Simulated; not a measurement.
# The antisite P_B in BP (F-43m) at charge +2

Wanted: the geometry of P_B at charge +2 in BP (F-43m), and the states that it brings. We take a cell of 54 host atoms with 1 B taken out and 1 P put in.

Program: an electronic-structure code. Level of theory: plane-wave PAW DFT, r2SCAN; relaxation and single points of a defect supercell at fixed charge in a uniform background. Results are calculated unless marked as measured.

## (1) Set-up

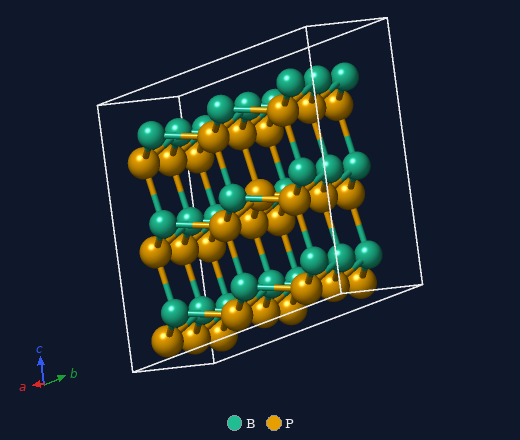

The cell as given, slightly off an axis (boron teal, phosphorus orange).

The cell holds 54 atoms: 26 B and 28 P. Cell: a = 9.623 Å, b = 9.623 Å, c = 9.623 Å, α = 60.0°, β = 60.0°, γ = 60.0°. It derives from BP (space group F-43m). Nearest the centre at fractional (0.667, 0.333, 0.667): P47 at 0.00 Å, P40 at 1.96 Å, P22 at 1.96 Å, P24 at 1.96 Å, P28 at 1.96 Å, B43 at 3.21 Å, B35 at 3.21 Å, B11 at 3.21 Å. The cell carries charge +2.

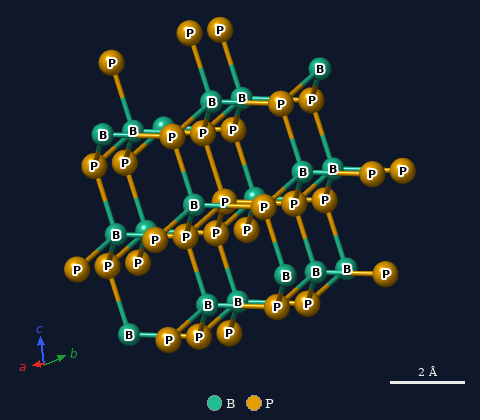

The atoms within 5 Å of the centre.

Structure file:

```xyz
54
Lattice="0.0000 6.8048 6.8048 6.8048 0.0000 6.8048 6.8048 6.8048 0.0000" Properties=species:S:1:pos:R:3 pbc="T T T"
B     0.0000    0.0000    0.0000
P     3.4024    3.4024    3.4024
B     2.2683    2.2683    0.0000
P     5.6707    5.6707    3.4024
B     4.5365    4.5365    0.0000
P     7.9389    7.9389    3.4024
B     2.2683    0.0000    2.2683
P     5.6707    3.4024    5.6707
B     4.5365    2.2683    2.2683
P     7.9389    5.6707    5.6707
B     6.8048    4.5365    2.2683
P    10.2072    7.9389    5.6707
B     4.5365    0.0000    4.5365
P     7.9389    3.4024    7.9389
B     6.8048    2.2683    4.5365
P    10.2072    5.6707    7.9389
B     9.0731    4.5365    4.5365
P    12.4755    7.9389    7.9389
B     0.0000    2.2683    2.2683
P     3.4024    5.6707    5.6707
B     2.2683    4.5365    2.2683
P     5.6707    7.9389    5.6707
B     4.5365    6.8048    2.2683
P     7.9389   10.2072    5.6707
B     2.2683    2.2683    4.5365
P     5.6707    5.6707    7.9389
B     4.5365    4.5365    4.5365
P     7.9389    7.9389    7.9389
B     6.8048    6.8048    4.5365
P    10.2072   10.2072    7.9389
B     4.5365    2.2683    6.8048
P     7.9389    5.6707   10.2072
B     6.8048    4.5365    6.8048
P    10.2072    7.9389   10.2072
B     9.0731    6.8048    6.8048
P    12.4755   10.2072   10.2072
B     0.0000    4.5365    4.5365
P     3.4024    7.9389    7.9389
B     2.2683    6.8048    4.5365
P     5.6707   10.2072    7.9389
B     4.5365    9.0731    4.5365
P     7.9389   12.4755    7.9389
B     2.2683    4.5365    6.8048
P     5.6707    7.9389   10.2072
B     4.5365    6.8048    6.8048
P     7.9389   10.2072   10.2072
P     6.8048    9.0731    6.8048
P    10.2072   12.4755   10.2072
B     4.5365    4.5365    9.0731
P     7.9389    7.9389   12.4755
B     6.8048    6.8048    9.0731
P    10.2072   10.2072   12.4755
B     9.0731    9.0731    9.0731
P    12.4755   12.4755   12.4755
```

Known beforehand: the electronic dielectric constant, 9.31, and the static one, 9.42, computed on the host (DFPT, PBEsol, on the r2SCAN cell), and a cell off the functional's own equilibrium shifts the ionic part.

The cell's shortest repeat is 9.6 Å.

## (2) Relaxing the atoms, r2SCAN

Random displacements of about 0.05 Å break the site symmetry at the start, so that the relaxation can reach a distorted minimum if there is one. Forces are taken on a 2×2×2 shifted mesh. The cell holds 2 electrons fewer than the neutral one, with a uniform background that keeps it neutral on the whole.

File qp2.relax/input.yaml:

```yaml
crystal:
  lattice:
    - [0.0, 2.26826757, 2.26826757]
    - [2.26826757, 0.0, 2.26826757]
    - [2.26826757, 2.26826757, 0.0]
  atoms:
    - { symbol: B, position: [0.0, 0.0, 0.0] }
    - { symbol: P, position: [0.75, 0.75, 0.75] }
  supercell: [3, 3, 3]
  defects: [{ substitution: { at: 46, symbol: P } }]
total_charge: 2
basis:
  ecutwfc: 500
  xc_grid: 2
hamiltonian:
  xc: r2scan
kpoints:
  mp_grid: { grid: [2, 2, 2], shift: [0.5, 0.5, 0.5] }
scf:
  occupations: { method: fixed }
  max_iter: 60
output:
  forces: true
  charged_corrections: { epsilon: 9.31, static_epsilon: 9.42 }
relax:
  f_tol: 0.02
  max_steps: 80
  random_displacement: { amplitude: 0.05, seed: 5104 }
checkpoint:
  write: "../qp2.relax.run"
  compress: false
  write_wavefunctions: true
  write_every: 100000
```

Started as:

```
$ dft run input.yaml --threads 4 --pin off --max-ram 7536MiB --backend cpu --events-out ev --progress --plain --runs-dir out
```

Numbers of over 12 decimals in the logs are rounded to 6 here.

What it wrote:

```text
[... repeated set-up lines and file paths are left out, and long positions are rounded to six places ...]
Engine: dft, aarch64-unknown-linux-gnu
Pseudopotentials: kind: paw
Pseudopotential: B, paw, valence charge 3, recommended cutoff 500 eV (meta_gga), B.paw
Pseudopotential: P, paw, valence charge 5, recommended cutoff 500 eV (meta_gga), P.paw
Functional definition: r2SCAN
  parameter k0 = 0.174
  parameter k1 = 0.065
  parameter a1 = 4.9479
  exchange = r2scan_x(k0 = k0, k1 = k1, a1 = a1)
  correlation = r2scan_c
Crystal: 54 atoms, lattice volume = 630.197 Å³
Basis set: ecut = 500 eV, 16049 PW (Γ), exchange–correlation on 144×144×144 points (8 copies of the dense FFT grid, shifted against one another)
Bands: 162, of which v1, the nominal top of the filled ones, is band 108 counted from 1 (107 counted from 0)
Symmetry: 1 space group operations
k-points: 4 of 8 (time reversal used)
Non-local potential: B, projectors of the file, l = 0: 2, l = 1: 2, l = 2: 1
Non-local potential: P, projectors of the file, l = 0: 2, l = 1: 2, l = 2: 2
PAW form: soft (Blöchl's): semilocal exchange-correlation on the pseudo side does not see the compensation charge
PAW frozen core: B, regenerated for the run's functional (the file was generated under x = pbe(κ = 0.804, μ = 0.219515), c = pbe(β = 0.066725))
PAW frozen core: P, regenerated for the run's functional (the file was generated under x = pbe(κ = 0.804, μ = 0.219515), c = pbe(β = 0.066725))
PAW one-centre angular grid: B, 302 points (default); XC on 160 Gauss nodes
PAW one-centre angular grid: P, 302 points (default); XC on 160 Gauss nodes
Initial density: superposition of atomic densities (neutral atoms scaled as one to the charged cell's electrons: chi_scale 0, normalization atom), corrected by the library's trained network
Initial wavefunctions: pseudopotential atomic-orbital guess
Functional: x = r2scan, c = r2scan; τ floored in thin density (d = 2e-4 eV/Å³)
SCF iter   1: F=—  HF=-25366.359518 eV  |F-HF|=—  |Δ(HF+E_count)|=         —  Δρ=5.51e-3  dr2=4.25e-1  dr2_τ=3.39e0  ethr=1.77e-3  ⟨swp⟩=6.2  Hψ=2476  notcnv=0  defer=206
preconditioner: auto → Resta (q_TF=auto, 2.282 Å⁻¹)  ε∞=4.6  [insulator: Δε(μ)=1.350 eV  Ē_g=11.464 eV  n_scr=136 (ndim 8)  ℏωp=21.7 eV  f_vac=0.000  ε∞_Penn≈4.6]
SCF iter   2: F=—  HF=-25367.203182 eV  |F-HF|=—  |Δ(HF+E_count)|=   8.44e-1  Δρ=3.86e-3  dr2=9.08e-2  dr2_τ=1.83e-3  ethr=1.97e-4  ⟨swp⟩=4.8  Hψ=1457  notcnv=0  defer=208
SCF iter   3: F=—  HF=-25367.196916 eV  |F-HF|=—  |Δ(HF+E_count)|=   6.27e-3  Δρ=6.43e-4  dr2=3.74e-3  dr2_τ=3.80e-4  ethr=4.20e-5  ⟨swp⟩=4.0  Hψ=764  notcnv=0  defer=208
SCF iter   4: F=—  HF=-25367.196538 eV  |F-HF|=—  |Δ(HF+E_count)|=   3.79e-4  Δρ=1.62e-4  dr2=1.63e-4  dr2_τ=1.60e-5  ethr=1.73e-6  ⟨swp⟩=2.8  Hψ=945  notcnv=0  defer=208
SCF iter   5: F=—  HF=-25367.196598 eV  |F-HF|=—  |Δ(HF+E_count)|=   6.00e-5  Δρ=4.31e-5  dr2=1.45e-5  dr2_τ=1.33e-6  ethr=7.54e-8  ⟨swp⟩=2.0  Hψ=882  notcnv=0  defer=208
SCF iter   6: F=-25367.196601 eV  HF=-25367.196601 eV  |F-HF|=1.34e-7  |Δ(HF+E_count)|=   3.38e-6  Δρ=8.56e-6  dr2=5.80e-7  dr2_τ=3.97e-8  ethr=4.63e-9  ⟨swp⟩=5.0  Hψ=2124  notcnv=0
SCF 1 converged in 6 iterations: F = -25367.196601 eV  dr2 = 5.80e-7
  greatest PAW one-centre occupation: 0.795 electrons in one spin orbital (limit 2), on the P atom at site 46 (counted from 0), in its partial waves of l = 0
relax step   1: F+E_penalty+E_count = -25367.19660079 eV  Δ(F+E_penalty+E_count) = +0.000e0 eV  max|allowed force component| = 4.620e0 eV/Å  Δτ_max = 0.0000 Å  (6 SCF iters, dr2 threshold 1.00e-5 eV, accepted)
[... the SCF cycles and remarks between the steps are left out from here to the last step ...]
relax step   2: F+E_penalty+E_count = -25370.41290908 eV  Δ(F+E_penalty+E_count) = -3.216e0 eV  max|allowed force component| = 8.875e-1 eV/Å  Δτ_max = 0.1974 Å  (5 SCF iters, dr2 threshold 1.00e-4 eV, accepted)
relax step   3: F+E_penalty+E_count = -25370.74632027 eV  Δ(F+E_penalty+E_count) = -3.334e-1 eV  max|allowed force component| = 2.889e-2 eV/Å  Δτ_max = 0.0451 Å  (5 SCF iters, dr2 threshold 4.92e-5 eV, accepted)
relax step   4: F+E_penalty+E_count = -25370.74632071 eV  Δ(F+E_penalty+E_count) = -4.371e-7 eV  max|allowed force component| = 2.891e-2 eV/Å  Δτ_max = 0.0000 Å  (3 SCF iters, accepted)
SCF iter   1: F=—  HF=-25370.746724 eV  |F-HF|=—  |Δ(HF+E_count)|=         —  Δρ=2.11e-4  dr2=2.11e-4  dr2_τ=1.08e-4  ethr=2.19e-6  ⟨swp⟩=5.0  Hψ=1297  notcnv=0  defer=208
SCF iter   2: F=—  HF=-25370.746792 eV  |F-HF|=—  |Δ(HF+E_count)|=   6.73e-5  Δρ=1.21e-4  dr2=5.74e-5  dr2_τ=6.65e-7  ethr=9.76e-8  ⟨swp⟩=2.2  Hψ=919  notcnv=0  defer=207
SCF iter   3: F=—  HF=-25370.746577 eV  |F-HF|=—  |Δ(HF+E_count)|=   2.15e-4  Δρ=1.54e-5  dr2=1.06e-6  dr2_τ=6.40e-8  ethr=2.66e-8  ⟨swp⟩=2.2  Hψ=749  notcnv=0  defer=207
SCF iter   4: F=-25370.746577 eV  HF=-25370.746577 eV  |F-HF|=2.06e-8  |Δ(HF+E_count)|=   2.88e-7  Δρ=3.17e-6  dr2=5.03e-8  dr2_τ=1.95e-9  ethr=4.63e-11  ⟨swp⟩=6.0  Hψ=2302  notcnv=0
SCF 5 converged in 4 iterations: F = -25370.746577 eV  dr2 = 5.03e-8
relax step   5: F+E_penalty+E_count = -25370.74657705 eV  Δ(F+E_penalty+E_count) = -2.563e-4 eV  max|allowed force component| = 1.078e-2 eV/Å  Δτ_max = 0.0032 Å  (4 SCF iters, accepted)
NSCF: frozen V_eff on 4 k-points
the band table was solved once a step of the walk had ended and its energy, with any forces and stress, was formed, with the checks that follow a solve (3813 applications of the Hamiltonian). They found nothing against the state; [...]
iter 1 solved again at ethr=2.33e-11 eV; its pass at ethr=3.10e-3 eV (dr2=5.03e-8 eV) is discarded
SCF iter   1: F=—  HF=-25370.746577 eV  |F-HF|=—  |Δ(HF+E_count)|=         —  Δρ=3.17e-6  dr2=5.03e-8  dr2_τ=1.95e-9  ethr=2.33e-11  ⟨swp⟩=1.0  Hψ=1812  notcnv=0
SCF iter   2: F=-25370.746577 eV  HF=-25370.746577 eV  |F-HF|=1.11e-8  |Δ(HF+E_count)|=   1.64e-8  Δρ=1.96e-6  dr2=1.87e-8  dr2_τ=3.76e-10  ethr=2.33e-11  ⟨swp⟩=3.0  Hψ=1410  notcnv=0
SCF 6 converged in 2 iterations: F = -25370.746577 eV  dr2 = 1.87e-8
NSCF: frozen V_eff on 4 k-points
the band table was solved once a step of the walk had ended and its energy, with any forces and stress, was formed, with the checks that follow a solve (2430 applications of the Hamiltonian). They found nothing against the state; [...]
SCF converged after 2 iterations
Free energy (F): -25370.746577 eV
Harris-Foulkes:  -25370.746577 eV  (|F-HF|=1.11e-8)
Internal energy: -25370.746577 eV  (E = F + TS)
E sigma→0 (E₀):  -25370.746577 eV
Fermi energy:    9.159595 eV
--- Per-component energies (eV) ---
  E_band       = 535.349891
  E_kinetic    = 3281.874158
  E_local      = -1796.744385  (includes V_loc(G=0)·N_el)
  E_nonlocal   = 1209.878862
  E_hartree    = 459.559851
  E_xc         = -2470.537862
  E_vxc        = -2920.746135  (∫ρ·V_xc dr)
  E_paw        = -18202.326380  (= ΣΔE_a)
  E_vpaw       = -291.093141  (= ΣTr[D̂ρ^β])
  E_aug_tail   = -0.000025  (compensation charges beyond the density's cutoff)
  E_vtau       = 133.060781  (kinetic-family band-sum trace: ∫τ·v_τ [+ j·A + Jᵃ·Aᵃ] dr)
  E_ewald      = -7849.427723
  E_core_change = -3.023074  (= ΣΔE_core)
  E_smearing   = -0.000000  (= −TS)
  E_closure    = 0.000000  (closes the sum)
  E_deformation_potential = 32.857849  (in the stress; not in F)
  Σ components = -25370.746577   (vs F -25370.746577, Δ=0.00e0)
--- Forces (eV/Å), atoms counted from 1 ---
  atom   1  B     -0.00318815    -0.00126975    -0.00166389
  atom   2  P      0.00354992     0.00253184     0.00276332
  [... 8 atoms left out ...]
  atom  11  B     -0.00172344     0.00026787    -0.00204237
  [... 10 atoms left out ...]
  atom  22  P      0.00201714     0.00417804     0.00734725
  [... 1 atom left out ...]
  atom  24  P      0.01077311     0.01025399    -0.00812692
  atom  25  B     -0.00621144    -0.00292966     0.00409005
  [... 2 atoms left out ...]
  atom  28  P      0.00309794    -0.00140922     0.00722404
  [... 8 atoms left out ...]
  atom  37  B     -0.00439970    -0.00345431     0.00088931
  [... 2 atoms left out ...]
  atom  40  P     -0.00133363    -0.00001040     0.00411280
  [... 2 atoms left out ...]
  atom  43  B     -0.00434296    -0.00172681     0.00259333
  [... 3 atoms left out ...]
  atom  47  P      0.00945075     0.00057951    -0.00662042
  [... 5 atoms left out ...]
  atom  53  B     -0.00293145     0.00047443    -0.00188498
  [... 1 atom left out ...]
  max |Σ_I F_I| component: 1.07e-4 eV/Å
--- Charged-cell corrections in eV (Makov–Payne, q = +2.000 e, ε = 9.420) ---
  F (periodic)     = -25370.746577  (uncorrected; the corrections below are reported, never added to it)
  E_corr1          = +1.029939  (monopole, q²α_M/2εL)
  F Makov-Payne    = -25369.716638  (F + E_corr1; no measured alignment; for a localised charge, not one spread in a band: unchecked)
  no potential alignment in this run, which stands beside a crystal: run the host's input off dft write-host-input, and read the two finished runs by dft place-levels (neither reads a slab, a wire or a sheet, whose cell leaves a vacuum)
--- Band table (eV) ---
  k-point 0: bands = ["-7.2336", "-6.1330", "-5.5308", "-5.2191", [... 154 left out ...] "15.4041", "15.7293", "15.8362", "15.8364"]
  k-point 1: bands = ["-7.0967", "-6.2322", "-5.8866", "-5.4763", [... 154 left out ...] "15.6886", "15.7885", "15.8666", "15.9105"]
  [... further k-points left out ...]
--- Relaxed structure (5 steps of the walk, 5 accepted, 0 SCFs on fresh bases) ---
  F+E_penalty+E_count = -25370.74657705 eV   max|allowed force component| = 1.078e-2 eV/Å
  atoms:
    - { symbol: B, position: [0.000595, -0.000527, 0.000253] }
    - { symbol: P, position: [0.250651, 0.249266, 0.250278] }
    [... 8 atoms left out ...]
    - { symbol: B, position: [0.001456, 0.334886, 0.668194] }
    [... 10 atoms left out ...]
    - { symbol: P, position: [0.575310, 0.241685, 0.575001] }
    [... 1 atom left out ...]
    - { symbol: P, position: [0.575718, 0.242072, 0.939923] }
    - { symbol: B, position: [0.329014, 0.334715, 0.001283] }
    [... 2 atoms left out ...]
    - { symbol: P, position: [0.575670, 0.606768, 0.575316] }
    [... 8 atoms left out ...]
    - { symbol: B, position: [0.668390, -0.004607, 0.001239] }
    [... 2 atoms left out ...]
    - { symbol: P, position: [0.940494, 0.241998, 0.575310] }
    [... 2 atoms left out ...]
    - { symbol: B, position: [0.668500, 0.334878, 0.001126] }
    [... 3 atoms left out ...]
    - { symbol: P, position: [0.666737, 0.332982, 0.666137] }
    [... 5 atoms left out ...]
    - { symbol: B, position: [0.668522, 0.667820, 0.668176] }
    [... 1 atom left out ...]
```

Run time: 2.3 min. Hardware: 4 threads of Arm Neoverse V1, shared host; peak memory 3 GiB; 8.9 min of CPU time.

Step by step:

```
step  energy less that of the first step (eV)  largest force component (eV/Å)
   1                                   0.0000                          4.6204
   2                                  -3.2163                          0.8875
   3                                  -3.5497                          0.0289
   4                                  -3.5497                          0.0289
   5                                  -3.5500                          0.0108
```

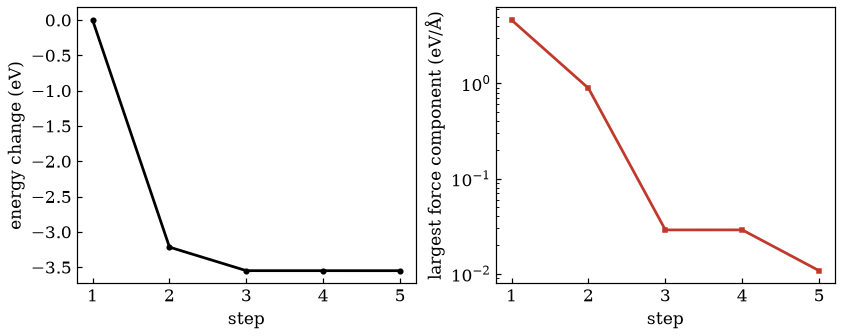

Energy and largest force along the relaxation.

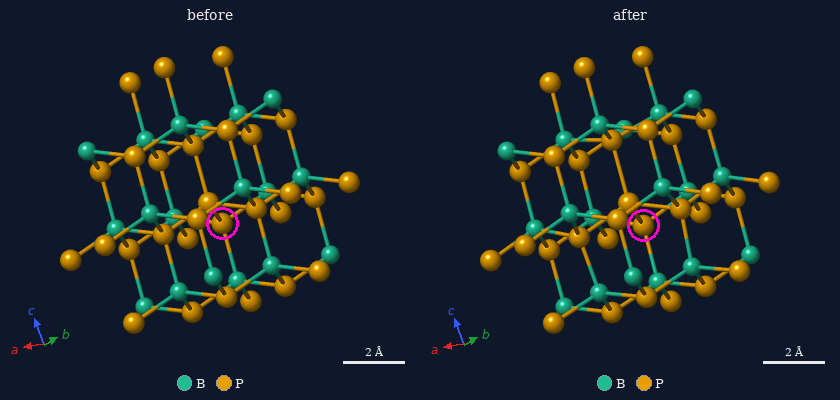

Before and after: the atoms that start within 5 Å of the centre. P22, which moves most, is ringed if it is among them.

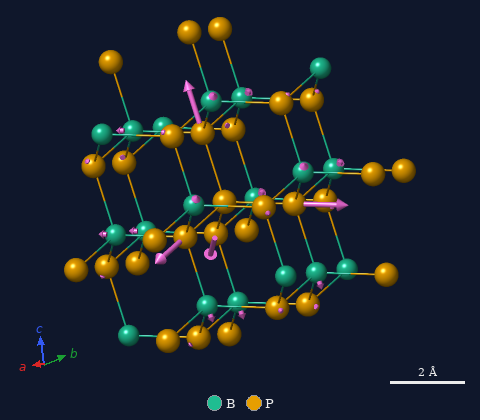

Displacements in the relaxation from the typed sites near the centre, exaggerated, the mean shift taken out; the longest in the cell stands for 0.19 Å.

The atoms that moved most (Å, from the sites as typed, ahead of the random displacement, the mean shift of all atoms taken out):

| atom | dx | dy | dz | length |
| --- | --- | --- | --- | --- |
| P22 | -0.111 | -0.111 | -0.111 | 0.192 |
| P40 | -0.107 | 0.108 | 0.108 | 0.186 |
| P28 | 0.107 | -0.106 | 0.107 | 0.185 |
| P24 | 0.107 | 0.107 | -0.106 | 0.184 |
| B29 | 0.022 | -0.021 | -0.021 | 0.037 |
| B11 | 0.023 | 0.021 | 0.020 | 0.037 |
| B53 | 0.021 | 0.023 | 0.020 | 0.037 |
| B43 | 0.021 | 0.020 | 0.023 | 0.037 |

The largest force component ends at 0.0108 eV/Å, within the tolerance of 0.02 eV/Å. The energy fell by 3.55 eV, counted from the randomly displaced start.

Neighbours of P47 at the end:

```csv
atom,distance (Å)
P40,2.151
P28,2.151
P24,2.151
P22,2.152
B45,3.233
B41,3.234
B29,3.235
B9,3.235
B51,3.236
B5,3.236
B37,3.237
B35,3.237
B25,3.238
B11,3.240
B53,3.241
B43,3.241
```

(Part 1 of 2 ends here.)

[Logs are printed without paths, hosts, clocks, repeated set-up lines and the standing remarks that a program may print on its own settings, such as how far it seeks lower states.]

[Hosts, paths, dates, database ids (printed as entryN), source tags and the programs' standing remarks are cut or masked in the printed files.]

[A defect's name tells the site on which it was built; relaxed atoms can leave that site.]

[For some hosts the program warned that the k-mesh of the response run may be too coarse for force constants and the static dielectric constant; such warnings are not shown here.]
